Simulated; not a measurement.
# Run report: PtSe2, single-point calculation

The run: single-point calculation of PtSe2 (P-3m1, 3 atoms in the cell). Method and program: DFT PBEsol, spin-orbit coupling, plane waves, PAW.

The structure derives from an entry of the Crystallography Open Database. It belongs to a series of runs on one base structure; here: bulk with spin-orbit coupling. Figures and captions count atoms from 1; the log counts them from 0 in places.

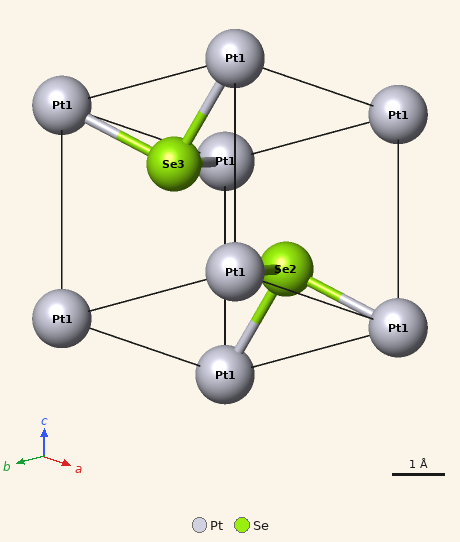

*The structure (ball-and-stick view of the cell of the calculation, set on other vectors, seen at an oblique angle; atoms are numbered from 1 in the order of the input). An atom can appear more than once, as a periodic image.*

**The input**
```yaml
crystal:
  lattice:
    - [3.7603065604, 0.0, 0.0]
    - [-1.8801532802, 5.8528643211, 0.0]
    - [1.8801532802, -1.8119212217, 2.7058955186]
  atoms:
    - { symbol: Pt, position: [0.0, 0.0, 0.0] }
    - { symbol: Se, position: [0.6666666667, 0.2607784632, 0.9274451299] }
    - { symbol: Se, position: [0.3333333333, 0.7392215368, 0.0725548701] }
basis:
  ecutwfc: 420
kpoints:
  mp_grid: { grid: [10, 6, 13] }
hamiltonian:
  xc: pbesol
scf:
  occupations: { method: gaussian, width: 0.1 }
output:
  forces: true
  stress: true
  eigenvalues: true
magnetization:
  noncollinear: true
  spin_orbit: true
```

Machine: 4 threads of Intel Xeon @ 2.50GHz (Skylake/Cascade Lake), 189 GiB of memory available, shared host.

Command:
```bash
dft run input.yaml --threads 4 --pin off --max-ram 9216MiB --backend cpu --events-out ev --progress --plain --runs-dir out
```

**Log**
```
Warning: crystal.symmetry: narrowed to the stabiliser of the k-point mesh — unitary ops 12 → 2, anti-unitary 12 → 2; excluded 20 operations that carry a point of the 10×6×13 mesh (shift [0, 0, 0]) off the mesh (the run samples exactly the mesh kpoints.mp_grid names, as under crystal.symmetry.detect: false, and its converged state has the mesh's symmetry, not the crystal's; ε∞, the Born charges and the force constants of a linear response (`dielectric:` by the response, `phonons.method: dfpt`) are averaged over those of the crystal's operations that the state keeps within a tolerance, where `mesh_tensors`, `unaveraged_element` or `gamma_mean_max_change_ev_ang2` stands beside them; a row that `dielectric.field_direction` solves alone is averaged likewise, with nothing beside; a Γ-centred mesh of equal divisions is mapped onto itself by every operation and keeps the whole group, as does a half-shifted one under kpoints.further_shifts: images)
Engine: dft, x86_64-unknown-linux-gnu
Pseudopotentials: kind: paw_fr
Pseudopotential: Pt, paw_fr, valence charge 18, recommended cutoff 420 eV (normal), Pt.paw#standard-fr
Pseudopotential: Se, paw_fr, valence charge 16, recommended cutoff 420 eV (normal), Se.paw#standard-fr
Functional definition: PBEsol
  exchange = pbesol_x
  correlation = pbesol_c
non-collinear run that drives no moment, with spin-orbit: no starting moment large enough to seed its density (crystal.atoms[].spin), no starting occupations that ask for one, no magnetisation constraint and no magnetic field, so the semilocal B_xc is pinned to zero
Crystal: 3 atoms, lattice volume = 59.553 Å³
Basis set: ecut = 420 eV, 1169 PW (Γ), exchange–correlation on 54×90×54 points (8 copies of the dense FFT grid, shifted against one another)
Bands: 60, of which v1, the nominal top of the filled ones, is band 50 counted from 1 (49 counted from 0)
Symmetry: 2 space group operations + 2 with time reversal
k-points: 392 of 780
Projection manifold: j_resolved (fully-relativistic pseudo-atomic orbitals)
Non-local potential: Pt, projectors of the file, l = 0: 3, l = 1: 4, l = 2: 4, l = 3: 2
Non-local potential: Se, projectors of the file, l = 0: 2, l = 1: 4, l = 2: 6, l = 3: 2
PAW form: soft (Blöchl's): semilocal exchange-correlation on the pseudo side does not see the compensation charge
PAW frozen core: Pt, regenerated for the run's functional, and the local potential with it (the file was generated under x = pbe(κ = 0.804, μ = 0.2195149727645171), c = pbe(β = 0.06672455060314922))
PAW frozen core: Se, regenerated for the run's functional, and the local potential with it (the file was generated under x = pbe(κ = 0.804, μ = 0.2195149727645171), c = pbe(β = 0.06672455060314922))
PAW one-centre angular grid: Pt, 590 points (default); XC on 64 Gauss nodes
PAW one-centre angular grid: Se, 590 points (default); XC on 96 Gauss nodes
Initial density: superposition of atomic densities (chi_scale 0.1, normalization cell, long waves kept (reshape's long-wave potential 0.01 eV rms))
Initial wavefunctions: pseudopotential atomic-orbital guess
Functional: x = pbesol(κ = 0.804, μ = 0.12345679012345678), c = pbesol(β = 0.046)
SCF iter   1: F=—  HF=-23267.931509 eV  |F-HF|=—  |Δ(HF+E_count)|=         —  Δρ=5.28e-2  dr2=7.96e-1  dr2_m=0.00e0 (ungated)  ethr=3.10e-3  |M|=0.00e0 ∫|m|=0.00e0 μB  |m|>n=0.0e0 m-floor=0.0e0 τ_xc=0.0e0  β_m=0.30  ⟨swp⟩=6.5  Hψ=50362  notcnv=0  defer=338
preconditioner: auto → Kerker (q_TF=auto, 2.650 Å⁻¹)  [metal: Δε(μ)=0.010 eV  Ē_g=10.084 eV  σ=0.100 eV  W_gap=0.06  n_scr=22 (ndim 8)  ℏωp=22.6 eV  f_vac=0.010  D(μ)=0.65/eV (n_scr^D=2)]
spin=Noncollinear: Kerker preconditioning applied to the charge; magnetization (m_x, m_y, m_z) channels mix plain (no charge-response kernel on spin).
SCF iter   2: F=—  HF=-23267.822684 eV  |F-HF|=—  |Δ(HF+E_count)|=   1.09e-1  Δρ=3.62e-2  dr2=3.68e-1  dr2_m=0.00e0 (ungated)  ethr=1.59e-3  |M|=0.00e0 ∫|m|=0.00e0 μB  |m|>n=0.0e0 m-floor=0.0e0 τ_xc=0.0e0  β_m=0.58  ⟨swp⟩=2.0  Hψ=14665  notcnv=0  defer=1832
SCF iter   3: F=—  HF=-23267.733350 eV  |F-HF|=—  |Δ(HF+E_count)|=   8.93e-2  Δρ=9.42e-3  dr2=4.99e-2  dr2_m=0.00e0 (ungated)  ethr=7.36e-4  |M|=0.00e0 ∫|m|=0.00e0 μB  |m|>n=0.0e0 m-floor=0.0e0 τ_xc=0.0e0  β_m=0.77  ⟨swp⟩=2.2  Hψ=14842  notcnv=0  defer=1916
SCF iter   4: F=—  HF=-23267.721330 eV  |F-HF|=—  |Δ(HF+E_count)|=   1.20e-2  Δρ=1.69e-3  dr2=4.20e-3  dr2_m=0.00e0 (ungated)  ethr=9.98e-5  |M|=0.00e0 ∫|m|=0.00e0 μB  |m|>n=0.0e0 m-floor=0.0e0 τ_xc=0.0e0  β_m=0.76  ⟨swp⟩=2.2  Hψ=16372  notcnv=0  defer=1916
SCF iter   5: F=—  HF=-23267.720589 eV  |F-HF|=—  |Δ(HF+E_count)|=   7.41e-4  Δρ=9.92e-4  dr2=1.14e-3  dr2_m=0.00e0 (ungated)  ethr=8.39e-6  |M|=0.00e0 ∫|m|=0.00e0 μB  |m|>n=0.0e0 m-floor=0.0e0 τ_xc=0.0e0  β_m=0.84  ⟨swp⟩=2.0  Hψ=18995  notcnv=0  defer=1916
SCF iter   6: F=—  HF=-23267.720437 eV  |F-HF|=—  |Δ(HF+E_count)|=   1.52e-4  Δρ=3.88e-4  dr2=1.17e-4  dr2_m=0.00e0 (ungated)  ethr=2.27e-6  |M|=0.00e0 ∫|m|=0.00e0 μB  |m|>n=0.0e0 m-floor=0.0e0 τ_xc=0.0e0  β_m=0.92  ⟨swp⟩=2.0  Hψ=14536  notcnv=0  defer=1916
SCF iter   7: F=—  HF=-23267.720424 eV  |F-HF|=—  |Δ(HF+E_count)|=   1.34e-5  Δρ=1.11e-4  dr2=1.10e-5  dr2_m=0.00e0 (ungated)  ethr=2.35e-7  |M|=0.00e0 ∫|m|=0.00e0 μB  |m|>n=0.0e0 m-floor=0.0e0 τ_xc=0.0e0  β_m=0.96  ⟨swp⟩=2.0  Hψ=14222  notcnv=0  defer=1916
SCF iter   8: F=—  HF=-23267.720424 eV  |F-HF|=—  |Δ(HF+E_count)|=   1.42e-7  Δρ=2.89e-5  dr2=8.75e-7  dr2_m=0.00e0 (ungated)  ethr=2.20e-8  |M|=0.00e0 ∫|m|=0.00e0 μB  |m|>n=0.0e0 m-floor=0.0e0 τ_xc=0.0e0  β_m=0.98  ⟨swp⟩=2.0  Hψ=15315  notcnv=0  defer=1920
SCF iter   9: F=-23267.720424 eV  HF=-23267.720424 eV  |F-HF|=2.29e-8  |Δ(HF+E_count)|=   2.10e-7  Δρ=8.75e-6  dr2=7.69e-8  dr2_m=0.00e0 (ungated)  ethr=2.00e-10  |M|=0.00e0 ∫|m|=0.00e0 μB  |m|>n=0.0e0 m-floor=0.0e0 τ_xc=0.0e0  ⟨swp⟩=8.1  Hψ=50019  notcnv=0
SCF 1 converged in 9 iterations: F = -23267.720424 eV  dr2 = 7.69e-8
  greatest PAW one-centre occupation: 1.000 electrons in one spin orbital (limit 2), on the Pt atom at site 0 (counted from 0), in its partial waves of l = 0
SCF converged after 9 iterations
Magnetization: |M| = 0.0000 μB,  M = (+0.0000, +0.0000, +0.0000) μB
Absolute magnetization: 0.0000 μB (∫|m|)
  site 0: m = (+0.0000, +0.0000, +0.0000) μB, |m| = 0.0000 μB  (R = 1.04 Å)
  site 1: m = (+0.0000, +0.0000, +0.0000) μB, |m| = 0.0000 μB  (R = 1.04 Å)
  site 2: m = (+0.0000, +0.0000, +0.0000) μB, |m| = 0.0000 μB  (R = 1.04 Å)
Free energy (F): -23267.720424 eV
Harris-Foulkes:  -23267.720424 eV  (|F-HF|=2.29e-8)
Internal energy: -23267.716009 eV  (E = F + TS)
E sigma→0 (E₀):  -23267.718216 eV
Entropy (-TS):   -0.004415 eV (-1.472 meV/atom)
Fermi energy:    13.532532 eV
--- Per-component energies (eV) ---
  E_band       = -952.843809
  E_kinetic    = 874.436906
  E_local      = -6540.701252  (includes V_loc(G=0)·N_el)
  E_nonlocal   = -991.896974
  E_hartree    = 3029.468614
  E_xc         = -467.501815
  E_vxc        = -499.374695  (∫ρ·V_xc dr)
  E_paw        = -13080.151985  (= ΣΔE_a)
  E_vpaw       = 145.752449  (= ΣTr[D̂ρ^β])
  E_aug_tail   = -0.001068  (compensation charges beyond the density's cutoff)
  E_ewald      = -6093.685058
  E_core_change = 2.316623  (= ΣΔE_core)
  E_smearing   = -0.004415  (= −TS)
  E_closure    = 0.000000  (closes the sum)
  Σ components = -23267.720424   (vs F -23267.720424, Δ=0.00e0)
--- Forces (eV/Å), atoms counted from 1 ---
  atom   1  Pt     0.00000000     0.00000000     0.00000000
  atom   2  Se    -0.00372835    -0.00026118    -0.00404692
  atom   3  Se     0.00372835     0.00026118     0.00404692
  max |Σ_I F_I| component: 0.00e0 eV/Å
--- Stress (GPa, compression-positive) ---
        0.029303       0.042669       0.031363
        0.042670       0.143521       0.096020
        0.031363       0.096019       0.028891
  P = ⅓ Tr σ = 0.0672 GPa (0.672 kbar)
--- Band table (eV; the first three rows and the last of 392) ---
  k-point 0: bands = ["-85.7986", "-85.7986", "-51.1576", "-51.1576", "-36.1758", "-36.1758", "-36.1028", "-36.1028", "-35.5909", "-35.5909", "-35.5787", "-35.5787", "-35.5752", "-35.5752", "-35.5686", "-35.5686", "-34.6988", "-34.6988", "-34.6959", "-34.6959", "-34.6901", "-34.6901", "-34.6822", "-34.6822", "-34.6809", "-34.6809", "-34.6804", "-34.6804", "-2.2219", "-2.2219", "0.8538", "0.8538", "6.2733", "6.2733", "6.8867", "6.8867", "7.2002", "7.2002", "9.4037", "9.4037", "9.7124", "9.7124", "11.1366", "11.1366", "12.1485", "12.1485", "12.7034", "12.7034", "14.2656", "14.2656", "14.6406", "14.6406", "14.7683", "14.7683", "16.7107", "16.7107", "17.5509", "17.5509", "20.3152", "20.3152"]
  k-point 1: bands = ["-85.7985", "-85.7985", "-51.1576", "-51.1576", "-36.1759", "-36.1759", "-36.1030", "-36.1030", "-35.5906", "-35.5906", "-35.5795", "-35.5795", "-35.5748", "-35.5748", "-35.5689", "-35.5689", "-34.6987", "-34.6987", "-34.6960", "-34.6960", "-34.6899", "-34.6899", "-34.6823", "-34.6823", "-34.6811", "-34.6811", "-34.6805", "-34.6805", "-2.1295", "-2.1295", "0.7476", "0.7476", "6.4201", "6.4201", "6.9492", "6.9492", "7.2673", "7.2673", "9.3387", "9.3387", "9.6418", "9.6418", "10.9507", "10.9507", "11.9127", "11.9127", "12.5410", "12.5410", "13.9438", "13.9438", "14.5786", "14.5786", "14.8734", "14.8734", "17.2468", "17.2468", "18.0929", "18.0929", "20.1279", "20.1279"]
  k-point 2: bands = ["-85.7985", "-85.7985", "-51.1578", "-51.1578", "-36.1760", "-36.1760", "-36.1035", "-36.1035", "-35.5897", "-35.5897", "-35.5813", "-35.5813", "-35.5742", "-35.5742", "-35.5694", "-35.5694", "-34.6985", "-34.6985", "-34.6963", "-34.6963", "-34.6892", "-34.6892", "-34.6829", "-34.6829", "-34.6814", "-34.6814", "-34.6803", "-34.6803", "-1.8655", "-1.8655", "0.5050", "0.5050", "6.5808", "6.5808", "7.1372", "7.1372", "7.5822", "7.5822", "9.0028", "9.0028", "9.4695", "9.4695", "10.4348", "10.4348", "11.6495", "11.6495", "12.3945", "12.3945", "13.7927", "13.7927", "14.3771", "14.3771", "14.5800", "14.5800", "18.0072", "18.0072", "18.5202", "18.5202", "20.5643", "20.5643"]
  k-point 391: bands = ["-85.7984", "-85.7984", "-51.1588", "-51.1588", "-36.1766", "-36.1766", "-36.1062", "-36.1062", "-35.5899", "-35.5899", "-35.5831", "-35.5831", "-35.5770", "-35.5770", "-35.5694", "-35.5694", "-34.6983", "-34.6983", "-34.6958", "-34.6958", "-34.6877", "-34.6877", "-34.6863", "-34.6863", "-34.6811", "-34.6811", "-34.6794", "-34.6794", "-0.4445", "-0.4445", "-0.1335", "-0.1335", "6.2462", "6.2462", "7.5951", "7.5951", "8.2634", "8.2634", "9.3371", "9.3371", "9.5266", "9.5266", "9.7499", "9.7499", "9.9397", "9.9397", "10.4465", "10.4465", "10.9726", "10.9726", "14.0563", "14.0563", "15.8384", "15.8384", "18.3710", "18.3710", "19.3575", "19.3575", "20.3437", "20.3437"]
```

**Key numbers**

| quantity | value |
| --- | --- |
| outcome | converged |
| space group (tolerance 0.01 Å) | P-3m1 (164) |
| electrons treated | 50 |
| free energy | −23267.7204 eV |
| Fermi energy | 13.533 eV |
| gap on the k-point mesh | none (metallic) |
| net moment of the cell | 0.00 μB |
| integrated absolute moment | 0.00 μB |
| pressure | 0.07 GPa |
| largest force (length of the vector) | 0.006 eV/Å |
| wall time | 91 s (CPU time 5.8 min) |
| peak memory | 2 GiB |

**Notes**

The program warns: the k-point mesh lowers the symmetry that the run can use.
